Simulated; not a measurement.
# ZnS (F-43m): P_Zn, q = +1, part 2 of 2

One charge state (+1) of a substitutional impurity in ZnS (F-43m), run in a cell of 54 host atoms with 1 Zn taken out and 1 P put in.

Plane-wave PAW DFT, r2SCAN; relaxation and single points of a defect supercell at fixed charge in a uniform background.

So far: The structure; Relaxing the atoms, r2SCAN.

## 3. Single point

Level of this step: plane-wave PAW DFT, r2SCAN; single point of a charged defect supercell on the structure relaxed with r2SCAN; PAW set soft_1.

Defect states can disperse in a cell of this size, so the energy is taken again at a 2×2×2 shifted mesh, on the relaxed structure. This run also reports how far each state near the gap is spread.

The sampling is now a 2×2×2 shifted mesh.

qp1.point/input.yaml

```yaml
crystal:
  checkpoint: "../qp1.relax.run"
  host: checkpoint
total_charge: 1
basis:
  ecutwfc: 500
  xc_grid: 2
hamiltonian:
  xc: r2scan
  pseudopotentials: { kind: paw, paw: { folder: soft_1 } }
kpoints:
  mp_grid: { grid: [2, 2, 2], shift: [0.5, 0.5, 0.5] }
scf:
  occupations: { method: fermi_dirac, width: 0.01 }
  max_iter: 80
output:
  forces: true
  eigenvalues: true
  charged_corrections:
    epsilon: 6.09
    static_epsilon: 9.21
    defect_position: [0.666667, 0.333333, 0.666667]
  eigenstates: { localisation: true }
  populations: true
  band_densities: [{ bands: [v1, v1] }, { bands: [c1, c1] }]
  write_density: true
  write_potential: true
  volumetric_format: npy
checkpoint:
  read: "../qp1.relax.run"
  write: "../qp1.point.run"
  compress: false
  write_wavefunctions: false
  write_every: 100000
```

Started as:

```bash
$ dft run input.yaml --threads 4 --pin off --max-ram 15073MiB --backend cpu --events-out ev --progress --plain --runs-dir out
```

Numbers of over 12 decimals in the logs are rounded to 6 here.

The log of the run:

```text
[...]
crystal.checkpoint: the structure is that of <dir>, a `relax` run, at its step 7: its result, under r2scan at a charge of 1 e; 54 atoms read, 0 with a starting moment; crystal.structure_sha256 for this input is
[...]
Crystal: 54 atoms, lattice volume = 1057.178 Å³
Basis set: ecut = 500 eV, 26813 PW (Γ), exchange–correlation on 180×180×180 points (8 copies of the dense FFT grid, shifted against one another)
Bands: 293, of which v1, the nominal top of the filled ones, is band 239 counted from 1 (238 counted from 0)
Symmetry: 1 space group operations
[...]
k-points: 4 of 8 (time reversal used)
[...]
Stability of the state it starts from, as read at its close in the unpolarized treatment: not read negative (Ritz values of 1 − χ₀K, real part plus size of imaginary part, from 1.0 to 1.4, by its mixing steps under no symmetry)
[...]
SCF iter   8: F=-111739.460121 eV  HF=-111739.460121 eV  |F-HF|=5.93e-8  |Δ(HF+E_count)|=   1.09e-8  Δρ=2.32e-6  dr2=4.47e-8  dr2_τ=8.35e-10  ethr=2.09e-11  ⟨swp⟩=20.8  Hψ=13744  notcnv=0
SCF 1 converged in 8 iterations: F = -111739.460121 eV  dr2 = 4.47e-8
[...]
SCF converged after 8 iterations
Free energy (F): -111739.460121 eV
[...]
Internal energy: -111739.460121 eV  (E = F + TS)
E sigma→0 (E₀):  -111739.460121 eV
Fermi energy:    7.253925 eV
[...]
--- Forces (eV/Å), atoms counted from 1 ---
  atom   1  Zn     0.02905189     0.02095789     0.02925379
  atom   2  S     -0.00476148    -0.05522713    -0.00693512
  [... 8 atoms left out ...]
  atom  11  Zn     0.01378304     0.00889983     0.00754116
  [... 10 atoms left out ...]
  atom  22  S     -0.19554841    -0.20170801    -0.20358778
  [... 1 atom left out ...]
  atom  24  S      0.07786330     0.08071080    -0.06128372
  [... 3 atoms left out ...]
  atom  28  S      0.06970676    -0.05106069     0.08237687
  atom  29  Zn    -0.00718863     0.05330010     0.05251105
  [... 10 atoms left out ...]
  atom  40  S     -0.04364022     0.07177519     0.08088895
  atom  41  Zn     0.05164222    -0.00637365     0.05100031
  [... 1 atom left out ...]
  atom  43  Zn     0.00654210     0.00797964     0.01732807
  [... 1 atom left out ...]
  atom  45  Zn     0.05207590     0.05149472    -0.00664806
  [... 1 atom left out ...]
  atom  47  P      0.02424096     0.03030247     0.03386762
  [... 7 atoms left out ...]
  max |Σ_I F_I| component: 2.72e-4 eV/Å
--- Charged-cell corrections in eV (Makov–Payne, q = +1.000 e, ε = 6.090 of the electrons, 9.210 with the ions) ---
[...]
E_corr1          = +0.335193  (monopole, q²α_M/2εL)
  F Makov-Payne    = n/a  (the rows are of the electrons' constant alone; dft place-levels tells what screens the charge)
[...]
--- Band table (eV) ---
[...]
[... further k-points left out ...]
--- Löwdin populations: 54 sites ---
  site symbol       q [e]
     0     Zn     10.6709
     1      S      7.1170
  [... 8 atoms left out ...]
    10     Zn     10.6759
  [... 10 atoms left out ...]
    21      S      6.6597
  [... 1 atom left out ...]
    23      S      6.8123
  [... 3 atoms left out ...]
    27      S      6.8267
    28     Zn     10.6796
  [... 10 atoms left out ...]
    39      S      6.8348
    40     Zn     10.6796
  [... 1 atom left out ...]
    42     Zn     10.6764
  [... 1 atom left out ...]
    44     Zn     10.6799
  [... 1 atom left out ...]
    46      P      4.5715
  [... 7 atoms left out ...]
  spilling = 0.010484 (of n_electrons = 478.000000)
--- Band densities, each state counted as filled ---
  window                                       electrons  max residual (eV)  cut levels
  bands: [v1, v1]                               2.000000             2.6e-9           0
  bands: [c1, c1]                               2.000000             3.1e-4           0
```

It took 3.3 min on 4 threads of Arm Neoverse V1, shared host; peak memory 7 GiB; 12 min of CPU time.

In the SCF lines HF is the Harris–Foulkes energy and dr2 the Hartree energy of the density residual, in eV; the loop may stop once dr2 is under the threshold and the program's other checks hold. Hψ counts applications of the Hamiltonian.

Under r2SCAN at a 2×2×2 shifted mesh the largest force component on this structure is 0.20 eV/Å, so it isn't at rest in these settings.

States next to the filling edge at the first k-point, on the run's own zero (eigenstates.tsv). The participation number counts the atoms that a state is spread over, of 54; bands count from 0.

| spin | band | energy (eV) | occupation | participation | largest share on | share |
| --- | --- | --- | --- | --- | --- | --- |
| both | 233 | 5.011 | 2.00 | 38.2 | S48 | 0.04 |
| both | 234 | 5.067 | 2.00 | 40.5 | S44 | 0.04 |
| both | 235 | 5.067 | 2.00 | 40.6 | S44 | 0.04 |
| both | 236 | 5.494 | 2.00 | 38.3 | S18 | 0.04 |
| both | 237 | 5.495 | 2.00 | 38.5 | S50 | 0.04 |
| both | 238 | 5.958 | 2.00 | 7.3 | S40 | 0.19 |
| both | 239 | 8.163 | 0.00 | 5.2 | P47 | 0.39 |
| both | 240 | 8.202 | 0.00 | 5.1 | P47 | 0.39 |
| both | 241 | 8.344 | 0.00 | 6.2 | P47 | 0.34 |
| both | 242 | 8.849 | 0.00 | 50.2 | S22 | 0.04 |
| both | 243 | 9.541 | 0.00 | 45.6 | Zn45 | 0.03 |

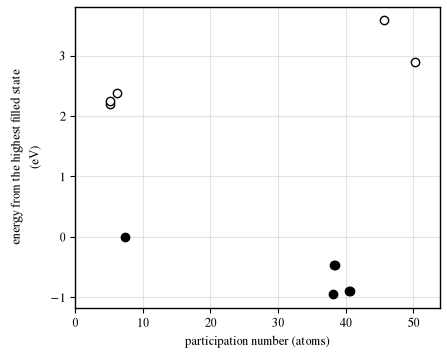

States next to the filling edge at the first k-point: energy against spread. Filled marks are occupied, open marks empty.

Under r2SCAN at the first k-point of a 2×2×2 shifted mesh, the highest filled state is spread over 7 of 54 atoms, and the lowest empty one, 2.21 eV above it, is spread over 5 of 54 atoms.

Löwdin populations of the atoms near the centre, and their excess over far atoms of the same element, which can also hold differences between inequivalent host sites (the log counts sites from 0):

| atom | distance from the centre (Å) | electrons | excess |
| --- | --- | --- | --- |
| P47 | 0.20 | 4.572 | - |
| S22 | 2.01 | 6.660 | -0.462 |
| S24 | 2.46 | 6.812 | -0.309 |
| S28 | 2.48 | 6.827 | -0.295 |
| S40 | 2.49 | 6.835 | -0.287 |
| Zn41 | 3.80 | 10.680 | 0.009 |
| Zn45 | 3.81 | 10.680 | 0.009 |
| Zn29 | 3.81 | 10.680 | 0.009 |

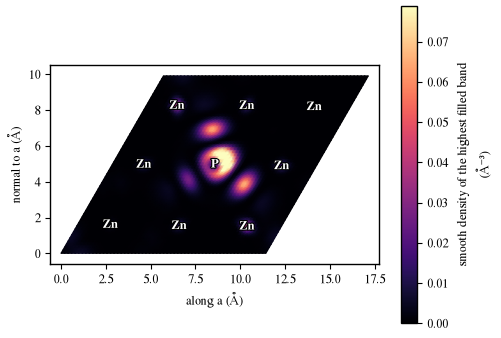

Smooth density of the highest filled band in the ac plane at fractional y = 0.333, through the centre, with atoms of Zn and P within 0.45 Å of it.

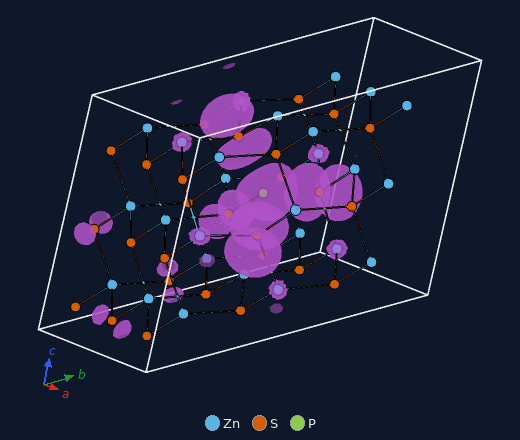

Surface of smooth density of the highest filled band = 0.013 Å⁻³, which holds about 70 % of the integral of its size.

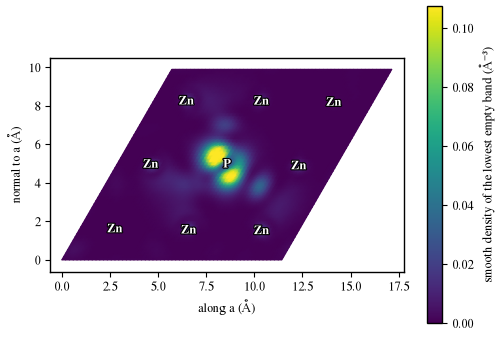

Smooth density of the lowest empty band in the ac plane at fractional y = 0.333, through the centre, with atoms of Zn and P within 0.45 Å of it.

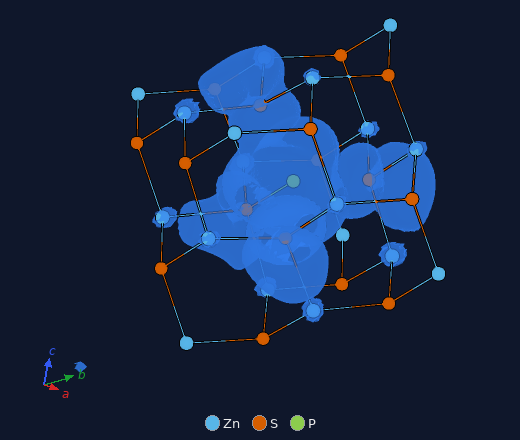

Surface of smooth density of the lowest empty band = 0.0071 Å⁻³, which holds about 70 % of the integral of its size. Atoms within 5.5 Å of the centre are drawn.

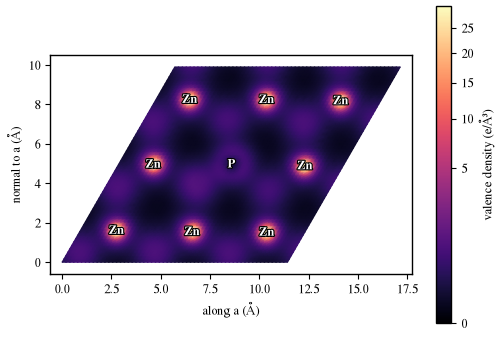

Valence density in the ac plane at fractional y = 0.333, through the centre, with atoms of Zn and P within 0.45 Å of it. It is the smooth field of the valence electrons, not physical close to the nuclei. The colour scale is stretched toward low values.

From the caveats of place-levels on the r2SCAN run of this state at a 2×2×2 shifted mesh, each cut to its opening words:

- charge +1: its sublattices stand up to 0.0081 Å off the host's, which by the two runs' forces adds about +0.01 eV to its energy against the host's, and moves the band [...]

## 4. Summary of results

```
charge                                                                 : +1
total moment                                                           : none, the run has no spin polarisation
energy gained in the first finished relaxation of this state as set up : 0.85 eV, from the randomly displaced start
largest displacement from the ideal sites                              : 0.33 Å
neighbours of P47                                                      : S 2.21, S 2.40, S 2.43, S 2.44, Zn 3.68, Zn 3.68, Zn 3.68 Å
correction by place-levels, image charge and alignment (r2SCAN)        : 0.20 eV
move of P47 off its site                                               : 0.20 Å
highest filled state at the first k-point                              : spread over 7 of 54 atoms
lowest empty state at the first k-point                                : 2.21 eV above it, spread over 5 of 54 atoms
```

**Reading.** At charge +1 the cell relaxes by 0.85 eV from its start (a figure that depends in part on that start) in its first finished relaxation; after the last one (r2SCAN) atoms stand up to 0.33 Å from the ideal sites; at the first k-point the highest filled state is spread over 7 of 54 atoms and the lowest empty one lies 2.21 eV above it. place-levels (r2SCAN) holds charge +1 at 0 μB, and puts (+2/+1) at 0.36 eV and (+1/0) at 1.35 eV above the valence top, with a gap of 2.70 eV. The energy fell by 0.854 eV from the randomly displaced start; against the sites as typed, S22 ends farthest off, by 0.33 Å, once the mean shift is taken out. Against a neutral run at the same places, place-levels reads the difference in charge as narrow (1.08 Å where it is widest against the cell, wide from 1.62 Å); the carrier so read can be that of either run. What this leaves open: r2SCAN makes the gap too small and tends to spread out bound carriers; force components of up to 0.20 eV/Å remain in a run at the final settings.

[Logs are printed without paths, hosts, clocks, repeated set-up lines and the standing remarks that a program may print on its own settings, such as how far it seeks lower states.]

[Hosts, paths, dates, database ids (printed as entryN), source tags and the programs' standing remarks are cut or masked in the printed files.]

[A defect's name tells the site on which it was built; relaxed atoms can leave that site.]

[For some hosts the program warned that the k-mesh of the response run may be too coarse for force constants and the static dielectric constant; such warnings are not shown here.]
